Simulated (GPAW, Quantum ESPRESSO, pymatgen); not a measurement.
# Na2Te: relaxed cells against the measured structure

A determination of Na2Te (Inorganic Chemistry 31 2127 1992; from the Crystallography Open Database) has the symmetry Fm-3m by its coordinates and, in the standard setting, a = 7.3000 Å; the temperature isn't stated. Of 1 other database entry left by a screen for date, conditions and known doubts (one for each paper, copies merged, outliers from papers on other subjects dropped), 1 agrees within 0.3 % on the edges; its volume differs by +0.6 %. The edges are given to two decimals, so volume errors under about 0.2 % aren't resolved. The calculations give a static lattice, without the thermal and zero-point expansion that the measured cell holds, so a cell somewhat smaller than measured can be the better one. How near does each level of theory come, and at what cost?

Method: plane-wave DFT, scalar-relativistic, without spin-orbit coupling; levels PBEsol, LDA, vdW-DF-cx, rVV10, rev-vdW-DF2 and PBEsol-D3(BJ), program as each step says, in Quantum ESPRESSO 7.5.

**1. Set-up**

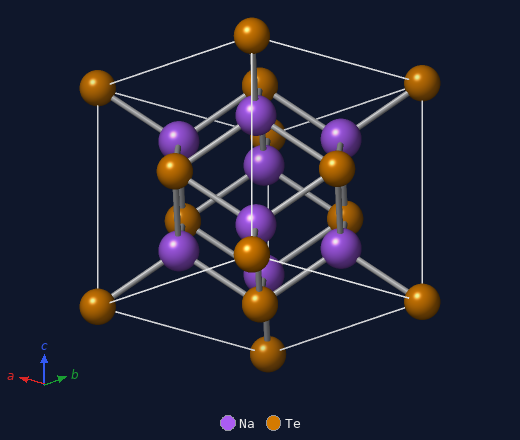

Start, viewed from a free direction; sodium purple, tellurium orange. This picture shows the conventional cell, with its axes. Some periodic images of atoms are drawn too.

**2. PBEsol, the base run (Quantum ESPRESSO, GBRV 1.5 ultrasoft)**

The work starts with PBEsol at the base settings of this series. The cutoff is 544 eV.

Input file pw.in:

```
&control
  calculation = 'vc-relax'
  pseudo_dir = './'
  outdir = './tmp'
  disk_io = 'none'
  tstress = .true.
  tprnfor = .true.
  forc_conv_thr = 3.89e-04
  etot_conv_thr = 1.0e-4
  nstep = 60
/
&system
  ibrav = 0
  nat = 3
  ntyp = 2
  ecutwfc = 40
  ecutrho = 240
  occupations = 'smearing'
  smearing = 'fd'
  degauss = 0.00367
/
&electrons
  conv_thr = 1.5e-08
  mixing_beta = 0.4
  electron_maxstep = 120
/
&ions
/
&cell
  press_conv_thr = 0.15
/
ATOMIC_SPECIES
  Na 22.990 na_pbesol_v1.5.uspp.F.UPF
  Te 127.600 te_pbesol_v1.uspp.F.UPF
CELL_PARAMETERS angstrom
  0.00000000 3.65000000 3.65000000
  3.65000000 0.00000000 3.65000000
  3.65000000 3.65000000 0.00000000
ATOMIC_POSITIONS crystal
  Na 0.25000000 0.25000000 0.25000000
  Na 0.75000000 0.75000000 0.75000000
  Te 0.00000000 0.00000000 0.00000000
K_POINTS automatic
  8 8 8 0 0 0
```

Run with:

```
> OMP_NUM_THREADS=1 mpirun -n 4 pw.x -nk 4 -in pw.in > pw.x.log
```

What it wrote:

```text
Program PWSCF v.7.5 starts

     This program is part of the open-source Quantum ESPRESSO suite
     for quantum simulation of materials; please cite
         "P. Giannozzi et al., J. Phys.:Condens. Matter 21 395502 (2009);
         "P. Giannozzi et al., J. Phys.:Condens. Matter 29 465901 (2017);
         "P. Giannozzi et al., J. Chem. Phys. 152 154105 (2020);
          URL
     in publications or presentations arising from this work. More details at

     Parallel version (MPI & OpenMP), running on       4 processor cores
     Number of MPI processes:                 4
     Threads/MPI process:                     1

     MPI processes distributed on     1 nodes
     137651 MiB available memory on the printing compute node when the environment starts

     Current dimensions of program PWSCF are:
     Max number of different atomic species (ntypx) = 10
     Max number of k-points (npk) =  40000
     Max angular momentum in pseudopotentials (lmaxx) =  4
     Message from routine setup:
     using ibrav=0 with symmetry is DISCOURAGED, use correct ibrav instead

     K-points division:     npool     =       4
     Subspace diagonalization in iterative solution of the eigenvalue problem:
     a serial algorithm will be used

     G-vector sticks info
     --------------------
     sticks:   dense  smooth     PW     G-vecs:    dense   smooth      PW
     Sum        1573    1045    313                41151    22371    3695

     Using Slab Decomposition

     bravais-lattice index     =            0
     lattice parameter (alat)  =       9.7545  a.u.
     unit-cell volume          =     656.3042 (a.u.)^3
     number of atoms/cell      =            3
     number of atomic types    =            2
     number of electrons       =        24.00
     number of Kohn-Sham states=           16
     kinetic-energy cutoff     =      40.0000  Ry
     charge density cutoff     =     240.0000  Ry
     scf convergence threshold =      1.5E-08
     mixing beta               =       0.4000
     number of iterations used =            8  plain     mixing
     energy convergence thresh.=      1.0E-04
     force convergence thresh. =      3.9E-04
     press convergence thresh. =      1.5E-01
     Exchange-correlation= SLA  PW   PSX  PSC
                           (   1   4  10   8   0   0   0)
     nstep                     =           60

     celldm(1)=   9.754539  celldm(2)=   0.000000  celldm(3)=   0.000000
     celldm(4)=   0.000000  celldm(5)=   0.000000  celldm(6)=   0.000000

     crystal axes: (cart. coord. in units of alat)
               a(1) = (   0.000000   0.707107   0.707107 )
               a(2) = (   0.707107   0.000000   0.707107 )
               a(3) = (   0.707107   0.707107   0.000000 )

     reciprocal axes: (cart. coord. in units 2 pi/alat)
               b(1) = ( -0.707107  0.707107  0.707107 )
               b(2) = (  0.707107 -0.707107  0.707107 )
               b(3) = (  0.707107  0.707107 -0.707107 )

     PseudoPot. # 1 for Na read from file:
     ./na_pbesol_v1.5.uspp.F.UPF
     Pseudo is Ultrasoft, Zval =  9.0
     Generated by new atomic code, or converted to UPF format
     Using radial grid of  819 points,  5 beta functions with:
                l(1) =   0
                l(2) =   0
                l(3) =   1
                l(4) =   1
                l(5) =   2
     Q(r) pseudized with  8 coefficients,  rinner =    1.250   1.250   1.250
                                                       1.250   1.250

     PseudoPot. # 2 for Te read from file:
     ./te_pbesol_v1.uspp.F.UPF
     Pseudo is Ultrasoft + core correction, Zval =  6.0
     Generated by new atomic code, or converted to UPF format
     Using radial grid of  891 points,  5 beta functions with:
                l(1) =   0
                l(2) =   0
                l(3) =   1
                l(4) =   1
                l(5) =   2
     Q(r) pseudized with  6 coefficients,  rinner =    1.800   1.800   1.800
                                                       1.800   1.800

     atomic species   valence    mass     pseudopotential
     Na                9.00    22.99000     Na( 1.00)
     Te                6.00   127.60000     Te( 1.00)

     48 Sym. Ops., with inversion, found

   Cartesian axes

     site n.     atom                  positions (alat units)
         1        Na     tau(   1) = (   0.3535534   0.3535534   0.3535534  )
         2        Na     tau(   2) = (   1.0606602   1.0606602   1.0606602  )
         3        Te     tau(   3) = (   0.0000000   0.0000000   0.0000000  )

     number of k points=    29  Fermi-Dirac smearing, width (Ry)=  0.0037
     [... k-point list left out ...]

     Dense  grid:    41151 G-vectors     FFT dimensions: (  50,  50,  50)

     Smooth grid:    22371 G-vectors     FFT dimensions: (  40,  40,  40)

     Estimated max dynamical RAM per process >      57.42 MB

     Estimated total dynamical RAM >     199.54 MB

     Initial potential from superposition of free atoms

     starting charge      23.9869, renormalised to      24.0000
     Starting wfcs are   14 randomized atomic wfcs +    2 random wfcs

     total cpu time spent up to now is        0.9 secs

     per-process dynamical memory:    47.0 Mb

     Self-consistent Calculation

[...]
kinetic-energy cutoff     =      40.0000  Ry
     charge density cutoff     =     240.0000  Ry
     scf convergence threshold =      1.5E-10
     mixing beta               =       0.4000
     number of iterations used =            8  plain     mixing
     press convergence thresh. =      1.5E-01
     Exchange-correlation= SLA  PW   PSX  PSC
                           (   1   4  10   8   0   0   0)

     celldm(1)=   9.754539  celldm(2)=   0.000000  celldm(3)=   0.000000
     celldm(4)=   0.000000  celldm(5)=   0.000000  celldm(6)=   0.000000

     crystal axes: (cart. coord. in units of alat)
               a(1) = (   0.000000   0.702609   0.702609 )
               a(2) = (   0.702609   0.000000   0.702609 )
               a(3) = (   0.702609   0.702609   0.000000 )

     reciprocal axes: (cart. coord. in units 2 pi/alat)
               b(1) = ( -0.711634  0.711634  0.711634 )
               b(2) = (  0.711634 -0.711634  0.711634 )
               b(3) = (  0.711634  0.711634 -0.711634 )

     PseudoPot. # 1 for Na read from file:
     ./na_pbesol_v1.5.uspp.F.UPF
     Pseudo is Ultrasoft, Zval =  9.0
     Generated by new atomic code, or converted to UPF format
     Using radial grid of  819 points,  5 beta functions with:
[...]
Q(r) pseudized with  8 coefficients,  rinner =    1.250   1.250   1.250
                                                       1.250   1.250

     PseudoPot. # 2 for Te read from file:
     ./te_pbesol_v1.uspp.F.UPF
     Pseudo is Ultrasoft + core correction, Zval =  6.0
     Generated by new atomic code, or converted to UPF format
     Using radial grid of  891 points,  5 beta functions with:
                l(1) =   0
                l(2) =   0
                l(3) =   1
                l(4) =   1
                l(5) =   2
     Q(r) pseudized with  6 coefficients,  rinner =    1.800   1.800   1.800
                                                       1.800   1.800

     atomic species   valence    mass     pseudopotential
     Na                9.00    22.99000     Na( 1.00)
     Te                6.00   127.60000     Te( 1.00)

     48 Sym. Ops., with inversion, found

   Cartesian axes

     site n.     atom                  positions (alat units)
         1        Na     tau(   1) = (   0.3513044   0.3513044   0.3513044  )
         2        Na     tau(   2) = (   1.0539132   1.0539132   1.0539132  )
         3        Te     tau(   3) = (   0.0000000  -0.0000000  -0.0000000  )

     number of k points=    29  Fermi-Dirac smearing, width (Ry)=  0.0037
     [... k-point list left out ...]

     Dense  grid:    40533 G-vectors     FFT dimensions: (  48,  48,  48)

     Smooth grid:    22123 G-vectors     FFT dimensions: (  40,  40,  40)

     Estimated max dynamical RAM per process >      56.35 MB

     Estimated total dynamical RAM >     195.71 MB

     Initial potential from superposition of free atoms

     starting charge      23.9869, renormalised to      24.0000
     Starting wfcs are   14 randomized atomic wfcs +    2 random wfcs

[...]
per-process dynamical memory:    45.6 Mb

     Self-consistent Calculation

[...]
total energy              =    -216.96148997 Ry
[...]
iteration #  6     ecut=    40.00 Ry     beta= 0.40
     Davidson diagonalization with overlap
     ethr =  4.53E-09,  avg # of iterations =  2.1

     total cpu time spent up to now is       30.5 secs

     total energy              =    -216.96149055 Ry
     estimated scf accuracy    <       0.00000015 Ry

     iteration #  7     ecut=    40.00 Ry     beta= 0.40
     Davidson diagonalization with overlap
     ethr =  6.26E-10,  avg # of iterations =  2.0

     total cpu time spent up to now is       31.2 secs

     total energy              =    -216.96149066 Ry
     estimated scf accuracy    <       0.00000002 Ry

     iteration #  8     ecut=    40.00 Ry     beta= 0.40
     Davidson diagonalization with overlap
     ethr =  6.98E-11,  avg # of iterations =  2.0

     total cpu time spent up to now is       31.8 secs

     total energy              =    -216.96149069 Ry
     estimated scf accuracy    <          2.0E-09 Ry

     iteration #  9     ecut=    40.00 Ry     beta= 0.40
     Davidson diagonalization with overlap
     ethr =  8.19E-12,  avg # of iterations =  2.5

     total cpu time spent up to now is       32.5 secs

     total energy              =    -216.96149070 Ry
     estimated scf accuracy    <          4.1E-10 Ry

     iteration # 10     ecut=    40.00 Ry     beta= 0.40
     Davidson diagonalization with overlap
     ethr =  1.70E-12,  avg # of iterations =  2.0

     total cpu time spent up to now is       33.1 secs

     End of self-consistent calculation
     [... eigenvalues left out ...]
     the Fermi energy is     2.8292 ev

!    total energy              =    -216.96149071 Ry
     estimated scf accuracy    <          4.1E-11 Ry
     smearing contrib. (-TS)   =      -0.00000000 Ry
     internal energy E=F+TS    =    -216.96149071 Ry

     The total energy is F=E-TS. E is the sum of the following terms:
     one-electron contribution =    -173.89320533 Ry
     hartree contribution      =      91.32324779 Ry
     xc contribution           =     -42.64755121 Ry
     ewald contribution        =     -91.74398196 Ry

     convergence has been achieved in  10 iterations

     Forces acting on atoms (cartesian axes, Ry/au):

     atom    1 type  1   force =     0.00000000   -0.00000000   -0.00000000
     atom    2 type  1   force =    -0.00000000    0.00000000    0.00000000
     atom    3 type  2   force =    -0.00000000    0.00000000    0.00000000

     Total force =     0.000000     Total SCF correction =     0.000000

     Computing stress (Cartesian axis) and pressure

          total   stress  (Ry/bohr**3)                   (kbar)     P=        0.00
   0.00000003   0.00000000  -0.00000000            0.00        0.00       -0.00
   0.00000000   0.00000003   0.00000000            0.00        0.00        0.00
   0.00000000   0.00000000   0.00000003            0.00        0.00        0.00

     Message from routine punch:
     Nothing written, as per user request (disk_io='none')

     [... timings left out ...]
=------------------------------------------------------------------------------=
   JOB DONE.
=------------------------------------------------------------------------------=
```

Run time: 34 s. Hardware: 4 MPI ranks of Arm Neoverse V1, shared host; peak memory 0.35 GiB.

Step by step:

```
step  energy less that of the first step (eV)  largest force (eV/Å)  volume (Å³)
   1                                   0.0000                0.0000        97.25
   2                                  -0.0004                0.0000        97.07
   3                                  -0.0009                0.0000        96.79
   4                                  -0.0015                0.0000        96.38
   5                                  -0.0021                0.0000        95.76
   6                                  -0.0021                0.0000        95.41
   7                                  -0.0021                0.0000        95.41
```

```
conventional cell, symmetrised  before  after  change
                         a (Å)   7.300  7.254  -0.6 %
                         b (Å)   7.300  7.254  -0.6 %
                         c (Å)   7.300  7.254  -0.6 %
              volume (Å³/atom)   32.42  31.80  -1.9 %
```

The relaxed structure:

```
CELL_PARAMETERS angstrom
0.00000 3.62678 3.62678
3.62678 0.00000 3.62678
3.62678 3.62678 0.00000
ATOMIC_POSITIONS crystal
Na 0.25000 0.25000 0.25000
Na 0.75000 0.75000 0.75000
Te 0.00000 0.00000 0.00000
```

Quantum ESPRESSO ends a cell relaxation with one calculation on a basis chosen anew, whose energy isn't comparable with those of the walk. The program keeps the symmetry of the start, so no distortion to lower symmetry was tested.

Conventional cell: a = 7.2536 Å (-0.64 %); volume 31.803 Å³ an atom.

PBEsol: volume error -1.9 %.

**3. LDA**

LDA binds too strongly as a rule, so it should give a small cell.

Changes to pw.in since step 2:

```diff
@@ -32,4 +32,4 @@
 ATOMIC_SPECIES
-  Na 22.990 na_pbesol_v1.5.uspp.F.UPF
-  Te 127.600 te_pbesol_v1.uspp.F.UPF
+  Na 22.990 na_lda_v1.5.uspp.F.UPF
+  Te 127.600 te_lda_v1.uspp.F.UPF
 CELL_PARAMETERS angstrom
```

What it wrote:

```text
[banner, memory and clock lines left out]
Program PWSCF v.7.5 starts

          URL

     Message from routine setup:
     using ibrav=0 with symmetry is DISCOURAGED, use correct ibrav instead

     G-vector sticks info

     bravais-lattice index     =            0
     lattice parameter (alat)  =       9.7545  a.u.
     unit-cell volume          =     656.3042 (a.u.)^3
     number of atoms/cell      =            3
[...]
Total force =     0.000000     Total SCF correction =     0.000000

     Computing stress (Cartesian axis) and pressure

          total   stress  (Ry/bohr**3)                   (kbar)     P=        0.11
[...]
0.00000000   0.00000075   0.00000000            0.00        0.11        0.00
  -0.00000000   0.00000000   0.00000075           -0.00        0.00        0.11

     Message from routine punch:
     Nothing written, as per user request (disk_io='none')

     [... timings left out ...]
[key lines of the parts left out:]
!    total energy              =    -217.00561012 Ry
the Fermi energy is     3.0006 ev
convergence has been achieved in  11 iterations
```

Wall time 39 s (4 MPI ranks); peak memory 0.34 GiB.

Conventional cell: a = 7.1173 Å (-2.50 %); volume 30.044 Å³ an atom.

LDA: volume error -7.3 %, against -1.9 % for PBEsol; the edges move by 1.88 % at most.

**4. vdW-DF-cx**

vdW-DF-cx is a nonlocal functional that holds dispersion in the density itself; it runs on the PBE potentials.

Changes to pw.in since step 3:

```diff
@@ -20,2 +20,3 @@
   degauss = 0.00367
+  input_dft = 'vdw-df-cx'
 /
@@ -32,4 +33,4 @@
 ATOMIC_SPECIES
-  Na 22.990 na_lda_v1.5.uspp.F.UPF
-  Te 127.600 te_lda_v1.uspp.F.UPF
+  Na 22.990 na_pbe_v1.5.uspp.F.UPF
+  Te 127.600 te_pbe_v1.uspp.F.UPF
 CELL_PARAMETERS angstrom
```

What it wrote:

```text
[banner, memory and clock lines left out]
Program PWSCF v.7.5 starts

          URL

     IMPORTANT: XC functional enforced from input :
     Exchange-correlation= VDW-DF-CX
                           (   1   4  27   0   1   0   0)
     Any further DFT definition will be discarded
     Please, verify this is what you really want

     Message from routine setup:
     using ibrav=0 with symmetry is DISCOURAGED, use correct ibrav instead

[...]
-0.00000000  -0.00000000  -0.00000000           -0.00       -0.00       -0.00

     Message from routine punch:
     Nothing written, as per user request (disk_io='none')

     [... timings left out ...]
Note: The following floating-point exceptions are signalling: IEEE_UNDERFLOW_FLAG
Note: The following floating-point exceptions are signalling: IEEE_UNDERFLOW_FLAG
Note: The following floating-point exceptions are signalling: IEEE_UNDERFLOW_FLAG
Note: The following floating-point exceptions are signalling: IEEE_UNDERFLOW_FLAG
[key lines of the parts left out:]
!    total energy              =    -217.17925669 Ry
the Fermi energy is     2.6846 ev
convergence has been achieved in  11 iterations
```

Wall time 68 s (4 MPI ranks); peak memory 0.68 GiB; 4.5 min of CPU time.

Conventional cell: a = 7.3256 Å (+0.35 %); volume 32.761 Å³ an atom.

vdW-DF-cx: volume error +1.1 %, against -1.9 % for PBEsol; the edges move by 0.99 % at most.

**5. rVV10**

rVV10 joins a stiff exchange to a nonlocal correlation term; it runs on the PBE potentials.

Changes to pw.in since step 4:

```diff
@@ -20,3 +20,3 @@
   degauss = 0.00367
-  input_dft = 'vdw-df-cx'
+  input_dft = 'rvv10'
 /
```

What it wrote:

```text
[banner, memory and clock lines left out]
Program PWSCF v.7.5 starts

          URL

     IMPORTANT: XC functional enforced from input :
     Exchange-correlation= RVV10
                           (   1   4  13   4  26   0   0)
     Any further DFT definition will be discarded
     Please, verify this is what you really want

     Message from routine setup:
     using ibrav=0 with symmetry is DISCOURAGED, use correct ibrav instead

     G-vector sticks info
[...]
Total force =     0.000000     Total SCF correction =     0.000000

     Computing stress (Cartesian axis) and pressure

          total   stress  (Ry/bohr**3)                   (kbar)     P=        0.11
[...]
-0.00000000   0.00000073  -0.00000000           -0.00        0.11       -0.00
  -0.00000000  -0.00000000   0.00000073           -0.00       -0.00        0.11

     Message from routine punch:
     Nothing written, as per user request (disk_io='none')

     [... timings left out ...]
[key lines of the parts left out:]
!    total energy              =    -217.72346376 Ry
the Fermi energy is     2.7277 ev
convergence has been achieved in  11 iterations
```

Wall time 42 s (4 MPI ranks); peak memory 0.67 GiB; 2.8 min of CPU time.

Conventional cell: a = 7.3018 Å (+0.03 %); volume 32.443 Å³ an atom.

rVV10: volume error +0.1 %, against -1.9 % for PBEsol; the edges move by 0.67 % at most.

[end of part 1 of 2]

[Logs are printed without paths, hosts, clocks, repeated set-up lines and the standing remarks that a program may print on its own settings, such as how far it seeks lower states.]

[Hosts, paths, dates, database ids (printed as entryN), source tags and the programs' standing remarks are cut or masked in the printed files.]

[Quantum ESPRESSO's closing line is left out.]
